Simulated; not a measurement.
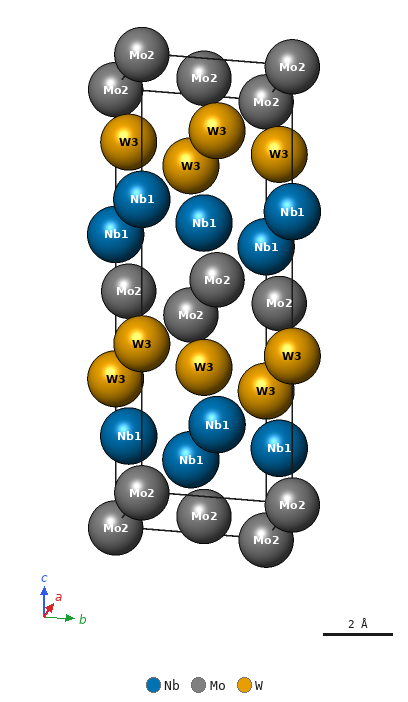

Figure 1. The structure (spheres-only view of the cell 4 times as large as that of the calculation, set on its symmetry axes, seen at an oblique angle; atoms are numbered from 1 in the order of the input).

## Single-point calculation of NbMoW

- system: NbMoW (3 atoms in the cell)
- method: DFT PBE, spin-orbit coupling, plane waves, PAW; levels and slopes on a dense k mesh at the converged density

The structure derives from a Materials Project entry. Figures and captions count atoms from 1; the log counts them from 0 in places.

**Input**
```yaml
crystal:
  lattice:
    - [0.0, 2.27316204, 6.80817098]
    - [1.60428321, 0.0, 6.80817098]
    - [1.60428321, 2.27316204, 0.0]
  atoms:
    - { symbol: Nb, position: [0.33367754, 0.33367754, 0.66632246] }
    - { symbol: Mo, position: [0.00325105, 0.00325105, 0.99674895] }
    - { symbol: W, position: [0.66307042, 0.66307042, 0.33692958] }
basis:
  ecutwfc: 420
kpoints:
  mp_grid: { grid: [16, 16, 16] }
hamiltonian:
  xc: pbe
  pseudopotentials: { kind: paw_fr }
scf:
  occupations: { method: gaussian, width: 0.05 }
output:
  forces: true
  eigenvalues: true
  eigenstates:
    nscf_kmesh: { grid: [14, 14, 14] }
    top_band: c12
    de_dk: true
    localisation: true
  stress: true
checkpoint:
  write: ck
  compress: false
  write_wavefunctions: false
  write_every: 100000
magnetization:
  noncollinear: true
  spin_orbit: true
```

Machine: 1 thread of Arm Neoverse N1, 98 GiB of memory available, shared host.

Run as:
```bash
dft run input.yaml --threads 1 --pin off --max-ram 3072MiB --backend cpu --events-out ev --progress --plain --runs-dir out
```

**Log**
```
basis.fft_grid_basis auto: the FFT boxes are laid along the combinations [[1, -1, 0], [0, 1, 0], [0, 0, 1]] of the cell's own vectors, 2.782, 6.995 and 2.782 Å long. The dense box has 20×48×20 points. Along the cell's own vectors, as sized, it would have 48×48×20, 2.40 times as many. basis.fft_grid_basis: typed keeps the cell's own vectors: state it where this run's energies or levels are differenced outside the engine with another run's, or held beside a run that keeps those vectors.
Engine: dft, aarch64-unknown-linux-gnu
Pseudopotentials: kind: paw_fr
Pseudopotential: Nb, paw_fr, valence charge 13, recommended cutoff 420 eV (normal), Nb.paw#standard-fr
Pseudopotential: Mo, paw_fr, valence charge 14, recommended cutoff 420 eV (normal), Mo.paw#standard-fr
Pseudopotential: W, paw_fr, valence charge 14, recommended cutoff 420 eV (normal), W.paw#standard-fr
Functional definition: PBE
  parameter kappa = 0.804
  parameter beta = 0.06672455060314922
  exchange = pbe_x(kappa = kappa, mu = beta*pi^2/3)
  correlation = pbe_c(beta = beta)
non-collinear run that drives no moment, with spin-orbit: no starting moment large enough to seed its density (crystal.atoms[].spin), no starting occupations that ask for one, no magnetisation constraint and no magnetic field, so the semilocal B_xc is pinned to zero
Crystal: 3 atoms, lattice volume = 49.656 Å³
Basis set: ecut = 420 eV, 965 PW (Γ), FFT grids on a1−a2, a2, a3, exchange–correlation on 40×96×40 points (8 copies of the dense FFT grid, shifted against one another)
Bands: 50, of which v1, the nominal top of the filled ones, is band 41 counted from 1 (40 counted from 0)
Symmetry: 4 space group operations + 4 with time reversal
Magnetic group: BNS 42.220 (UNI 318), of the structure as read, at distance tolerance 3.7e-5 Å
k-points: 621 of 4096 (time reversal used)
Projection manifold: j_resolved (fully-relativistic pseudo-atomic orbitals)
Non-local potential: Nb, projectors of the file, l = 0: 3, l = 1: 4, l = 2: 4, l = 3: 2
Non-local potential: Mo, projectors of the file, l = 0: 3, l = 1: 4, l = 2: 4, l = 3: 2
Non-local potential: W, projectors of the file, l = 0: 3, l = 1: 4, l = 2: 4, l = 3: 2
PAW form: soft (Blöchl's): semilocal exchange-correlation on the pseudo side does not see the compensation charge
PAW one-centre angular grid: Nb, 590 points (default); XC on 64 Gauss nodes
PAW one-centre angular grid: Mo, 590 points (default); XC on 64 Gauss nodes
PAW one-centre angular grid: W, 590 points (default); XC on 64 Gauss nodes
Initial density: superposition of atomic densities (chi_scale 0.1, normalization cell, long waves kept (reshape's long-wave potential 0.13 eV rms))
Initial wavefunctions: pseudopotential atomic-orbital guess
Functional: x = pbe(κ = 0.804, μ = 0.2195149727645171), c = pbe(β = 0.06672455060314922)
SCF iter   1: F=—  HF=-19927.289155 eV  |F-HF|=—  |Δ(HF+E_count)|=         —  Δρ=1.70e-1  dr2=7.95e1  dr2_m=0.00e0 (ungated)  ethr=3.10e-3  |M|=0.00e0 ∫|m|=0.00e0 μB  |m|>n=0.0e0 m-floor=0.0e0 τ_xc=0.0e0  β_m=0.30  ⟨swp⟩=5.8  Hψ=144620  notcnv=0  defer=40
preconditioner: auto → Kerker (q_TF=auto, 2.643 Å⁻¹)  [metal: Δε(μ)=0.001 eV  Ē_g=4.844 eV  σ=0.050 eV  W_gap=0.01  n_scr=12 (ndim 8)  ℏωp=21.7 eV  f_vac=0.000  D(μ)=1.88/eV (n_scr^D=12)]
spin=Noncollinear: Kerker preconditioning applied to the charge; magnetization (m_x, m_y, m_z) channels mix plain (no charge-response kernel on spin).
SCF iter   2: F=—  HF=-19922.295609 eV  |F-HF|=—  |Δ(HF+E_count)|=    4.99e0  Δρ=8.79e-2  dr2=1.95e1  dr2_m=0.00e0 (ungated)  ethr=3.10e-3  |M|=0.00e0 ∫|m|=0.00e0 μB  |m|>n=0.0e0 m-floor=0.0e0 τ_xc=0.0e0  β_m=0.43  ⟨swp⟩=3.0  Hψ=62715  notcnv=0  defer=2238
SCF iter   3: F=—  HF=-19920.407168 eV  |F-HF|=—  |Δ(HF+E_count)|=    1.89e0  Δρ=3.37e-2  dr2=1.72e0  dr2_m=0.00e0 (ungated)  ethr=3.10e-3  |M|=0.00e0 ∫|m|=0.00e0 μB  |m|>n=0.0e0 m-floor=0.0e0 τ_xc=0.0e0  β_m=0.60  ⟨swp⟩=4.0  Hψ=64970  notcnv=0  defer=2322
SCF iter   4: F=—  HF=-19920.147711 eV  |F-HF|=—  |Δ(HF+E_count)|=   2.59e-1  Δρ=1.11e-2  dr2=8.54e-2  dr2_m=0.00e0 (ungated)  ethr=3.10e-3  |M|=0.00e0 ∫|m|=0.00e0 μB  |m|>n=0.0e0 m-floor=0.0e0 τ_xc=0.0e0  β_m=0.70  ⟨swp⟩=2.8  Hψ=43498  notcnv=0  defer=2324
SCF iter   5: F=—  HF=-19920.129114 eV  |F-HF|=—  |Δ(HF+E_count)|=   1.86e-2  Δρ=3.29e-3  dr2=2.01e-2  dr2_m=0.00e0 (ungated)  ethr=2.08e-4  |M|=0.00e0 ∫|m|=0.00e0 μB  |m|>n=0.0e0 m-floor=0.0e0 τ_xc=0.0e0  β_m=0.68  ⟨swp⟩=2.5  Hψ=50155  notcnv=0  defer=2328
SCF iter   6: F=—  HF=-19920.127257 eV  |F-HF|=—  |Δ(HF+E_count)|=   1.86e-3  Δρ=1.39e-3  dr2=3.00e-3  dr2_m=0.00e0 (ungated)  ethr=4.91e-5  |M|=0.00e0 ∫|m|=0.00e0 μB  |m|>n=0.0e0 m-floor=0.0e0 τ_xc=0.0e0  β_m=0.84  ⟨swp⟩=2.2  Hψ=35423  notcnv=0  defer=2328
SCF iter   7: F=—  HF=-19920.127108 eV  |F-HF|=—  |Δ(HF+E_count)|=   1.49e-4  Δρ=3.73e-4  dr2=1.04e-4  dr2_m=0.00e0 (ungated)  ethr=7.32e-6  |M|=0.00e0 ∫|m|=0.00e0 μB  |m|>n=0.0e0 m-floor=0.0e0 τ_xc=0.0e0  β_m=0.92  ⟨swp⟩=2.0  Hψ=34074  notcnv=0  defer=2328
SCF iter   8: F=—  HF=-19920.127097 eV  |F-HF|=—  |Δ(HF+E_count)|=   1.13e-5  Δρ=1.06e-4  dr2=2.45e-5  dr2_m=0.00e0 (ungated)  ethr=2.54e-7  |M|=0.00e0 ∫|m|=0.00e0 μB  |m|>n=0.0e0 m-floor=0.0e0 τ_xc=0.0e0  β_m=0.91  ⟨swp⟩=2.0  Hψ=38781  notcnv=0  defer=2328
SCF iter   9: F=—  HF=-19920.127095 eV  |F-HF|=—  |Δ(HF+E_count)|=   1.45e-6  Δρ=2.42e-5  dr2=1.28e-6  dr2_m=0.00e0 (ungated)  ethr=5.97e-8  |M|=0.00e0 ∫|m|=0.00e0 μB  |m|>n=0.0e0 m-floor=0.0e0 τ_xc=0.0e0  β_m=0.96  ⟨swp⟩=1.7  Hψ=30048  notcnv=0  defer=2328
SCF iter  10: F=—  HF=-19920.127095 eV  |F-HF|=—  |Δ(HF+E_count)|=   4.88e-7  Δρ=2.30e-6  dr2=3.25e-9  dr2_m=0.00e0 (ungated)  ethr=3.12e-9  |M|=0.00e0 ∫|m|=0.00e0 μB  |m|>n=0.0e0 m-floor=0.0e0 τ_xc=0.0e0  β_m=0.97  ⟨swp⟩=2.0  Hψ=34198  notcnv=0  defer=2328
SCF iter  11: F=—  HF=-19920.127095 eV  |F-HF|=—  |Δ(HF+E_count)|=   1.31e-9  Δρ=4.08e-7  dr2=1.93e-10  dr2_m=0.00e0 (ungated)  ethr=7.93e-12  |M|=0.00e0 ∫|m|=0.00e0 μB  |m|>n=0.0e0 m-floor=0.0e0 τ_xc=0.0e0  β_m=0.99  ⟨swp⟩=2.4  Hψ=46225  notcnv=0  defer=2328
SCF iter  12: F=—  HF=-19920.127095 eV  |F-HF|=—  |Δ(HF+E_count)|=  7.28e-12  Δρ=7.54e-8  dr2=1.02e-11  dr2_m=0.00e0 (ungated)  ethr=1.00e-12  |M|=0.00e0 ∫|m|=0.00e0 μB  |m|>n=0.0e0 m-floor=0.0e0 τ_xc=0.0e0  β_m=0.99  ⟨swp⟩=1.3  Hψ=29707  notcnv=0  defer=2328
SCF iter  13: F=-19920.127095 eV  HF=-19920.127095 eV  |F-HF|=0.00e0  |Δ(HF+E_count)|=  3.64e-12  Δρ=1.42e-8  dr2=3.45e-13  dr2_m=0.00e0 (ungated)  ethr=1.00e-12  |M|=0.00e0 ∫|m|=0.00e0 μB  |m|>n=0.0e0 m-floor=0.0e0 τ_xc=0.0e0  ⟨swp⟩=12.5  Hψ=146285  notcnv=0
SCF 1 converged in 13 iterations: F = -19920.127095 eV  dr2 = 3.45e-13
  greatest PAW one-centre occupation: 1.000 electrons in one spin orbital (limit 2), on the W atom at site 2 (counted from 0), in its partial waves of l = 0
```

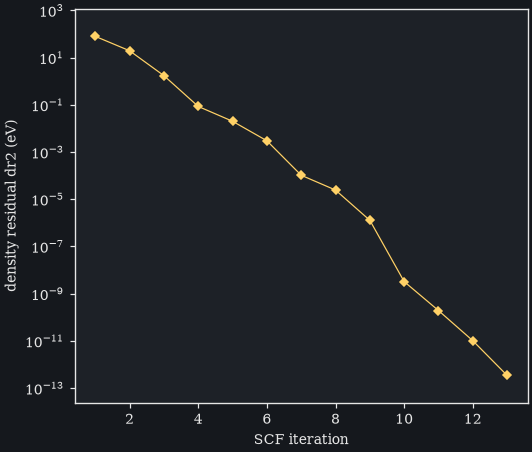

Figure 2. Convergence of the self-consistent field: density residual dr2 against the SCF iteration. The residual falls at every step.

```
NSCF: frozen V_eff on 428 k-points
SCF converged after 13 iterations
Magnetization: |M| = 0.0000 μB,  M = (+0.0000, +0.0000, +0.0000) μB
Absolute magnetization: 0.0000 μB (∫|m|)
  site 0: m = (+0.0000, +0.0000, +0.0000) μB, |m| = 0.0000 μB  (R = 1.15 Å)
  site 1: m = (+0.0000, +0.0000, +0.0000) μB, |m| = 0.0000 μB  (R = 1.12 Å)
  site 2: m = (+0.0000, +0.0000, +0.0000) μB, |m| = 0.0000 μB  (R = 1.12 Å)
Free energy (F): -19920.127095 eV
Harris-Foulkes:  -19920.127095 eV  (|F-HF|=0.00e0)
Internal energy: -19920.125118 eV  (E = F + TS)
E sigma→0 (E₀):  -19920.126106 eV
Entropy (-TS):   -0.001977 eV (-0.659 meV/atom)
Fermi energy:    20.128522 eV
--- Per-component energies (eV) ---
  E_band       = -216.916785
  E_kinetic    = 1285.289559
  E_local      = -2123.709055  (includes V_loc(G=0)·N_el)
  E_nonlocal   = 257.608664
  E_hartree    = 709.948228
  E_xc         = -625.859842
  E_vxc        = -680.941091  (∫ρ·V_xc dr)
  E_paw        = -14859.523897  (= ΣΔE_a)
  E_vpaw       = -375.061307  (= ΣTr[D̂ρ^β])
  E_aug_tail   = -0.000014  (compensation charges beyond the density's cutoff)
  E_ewald      = -4563.878760
  E_smearing   = -0.001977  (= −TS)
  E_closure    = -0.000000  (closes the sum)
  Σ components = -19920.127095   (vs F -19920.127095, Δ=0.00e0)
--- Forces (eV/Å), atoms counted from 1 ---
  atom   1  Nb     0.00000000     0.00000000     0.00115955
  atom   2  Mo     0.00000000     0.00000000    -0.17744480
  atom   3  W      0.00000000     0.00000000     0.17628588
  max |Σ_I F_I| component: 6.33e-7 eV/Å
--- Stress (GPa, compression-positive) ---
        0.832324       0.000000       0.000000
        0.000000       0.734525       0.000000
        0.000000       0.000000       0.631039
  P = ⅓ Tr σ = 0.7326 GPa (7.326 kbar)
--- Band table (eV; the first three rows and the last of 621) ---
  k-point 0: bands = ["-53.3882", "-53.3882", "-40.6563", "-40.6563", "-34.2566", "-34.2566", "-24.6656", "-24.6656", "-16.2180", "-16.2180", "-15.0255", "-15.0255", "-14.5685", "-14.5685", "-13.7626", "-13.7626", "-13.4512", "-13.4512", "-11.4127", "-11.4127", "-9.4291", "-9.4291", "-8.9449", "-8.9449", "12.4343", "12.4343", "15.1305", "15.1305", "15.9324", "15.9324", "17.5069", "17.5069", "18.2177", "18.2177", "19.3790", "19.3790", "19.4765", "19.4765", "19.5388", "19.5388", "19.7632", "19.7632", "19.9940", "19.9940", "21.9381", "21.9381", "22.1271", "22.1271", "22.5126", "22.5126"]
  k-point 1: bands = ["-53.3860", "-53.3860", "-40.6523", "-40.6523", "-34.2503", "-34.2503", "-24.6716", "-24.6710", "-16.2345", "-16.2179", "-15.0424", "-15.0144", "-14.5936", "-14.5872", "-13.7716", "-13.7637", "-13.4696", "-13.4685", "-11.4232", "-11.4210", "-9.4418", "-9.4391", "-8.9727", "-8.9723", "12.5677", "12.5721", "15.2483", "15.2574", "16.0487", "16.0554", "17.5199", "17.5279", "18.2315", "18.2412", "19.1719", "19.2305", "19.4159", "19.4234", "19.5284", "19.5500", "19.7644", "19.7908", "19.8230", "19.8605", "21.8559", "21.8931", "22.0572", "22.0861", "22.4560", "22.5238"]
  k-point 2: bands = ["-53.3799", "-53.3799", "-40.6409", "-40.6408", "-34.2321", "-34.2320", "-24.6880", "-24.6870", "-16.2652", "-16.2354", "-15.0641", "-15.0149", "-14.6537", "-14.6431", "-13.7972", "-13.7769", "-13.5172", "-13.5106", "-11.4531", "-11.4488", "-9.4816", "-9.4762", "-9.0410", "-9.0402", "12.9550", "12.9639", "15.5787", "15.5948", "16.3594", "16.3700", "17.5422", "17.5625", "18.2513", "18.2694", "18.7524", "18.7956", "19.1694", "19.2217", "19.3850", "19.4292", "19.4808", "19.5461", "20.1436", "20.1488", "21.6883", "21.7507", "21.8981", "21.9281", "22.3402", "22.4729"]
  k-point 620: bands = ["-53.3882", "-53.3882", "-40.6563", "-40.6563", "-34.2566", "-34.2566", "-24.6658", "-24.6658", "-16.2215", "-16.2215", "-15.0309", "-15.0309", "-14.5680", "-14.5680", "-13.7436", "-13.7436", "-13.4507", "-13.4507", "-11.4206", "-11.4206", "-9.4358", "-9.4358", "-8.9451", "-8.9451", "12.9444", "12.9444", "14.6124", "14.6124", "15.4661", "15.4661", "17.3260", "17.3260", "18.7360", "18.7360", "19.1937", "19.1937", "19.3200", "19.3200", "19.4612", "19.4612", "20.1254", "20.1254", "21.3060", "21.3060", "21.5569", "21.5569", "21.8505", "21.8505", "22.1041", "22.1041"]
--- Fermi surface from the table of eigenstates, both spin states counted (twice the sheets' area in a run without spin) ---
  How far the three rows differ hints at the mesh's error and does not bound it.
  reading                E - E_F (eV)   area (Å⁻²)  resistivity times mean free path along x, y, z (Ω·m²), under one mean free path over the surface
  by tetrahedra               -0.0073       34.867  7.7448e-16  9.0917e-16  9.7049e-16
  by the states' slopes       -0.0002       36.218  7.7712e-16  8.2985e-16  9.4137e-16
  on every second point       -0.0295       30.865  8.7005e-16  1.0677e-15  1.0607e-15
```

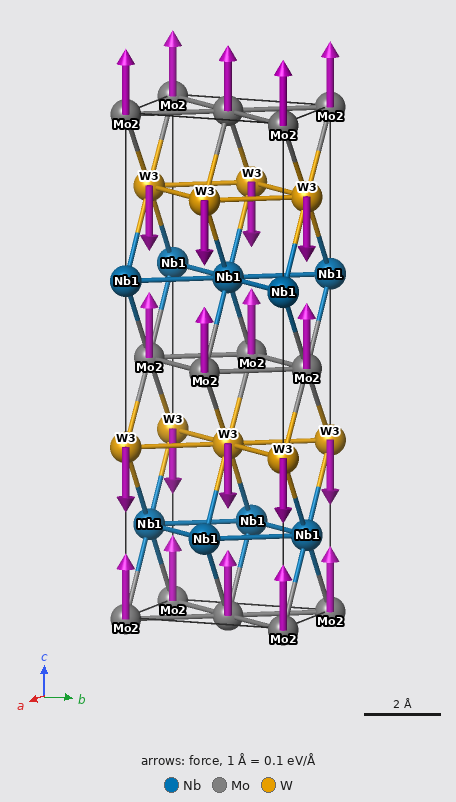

Figure 3. Forces on the atoms as pink arrows (ball-and-stick view of the cell 4 times as large as that of the calculation, set on its symmetry axes, seen slightly off an axis; atoms are numbered from 1 in the order of the input); the smallest are left out. The largest act on Mo2 (0.18 eV/Å); W3 (0.18 eV/Å). The geometry is not a stationary point of this energy.

**Results in brief**

```tsv
quantity	value
outcome	converged
space group (tolerance 0.01 Å)	Fmm2 (42)
electrons treated	41
free energy	−19920.1271 eV
Fermi energy	20.129 eV
net moment of the cell	0.00 μB
integrated absolute moment	0.00 μB
pressure	0.73 GPa
largest force (length of the vector)	0.177 eV/Å
wall time	25 min
peak memory	2.3 GiB
```
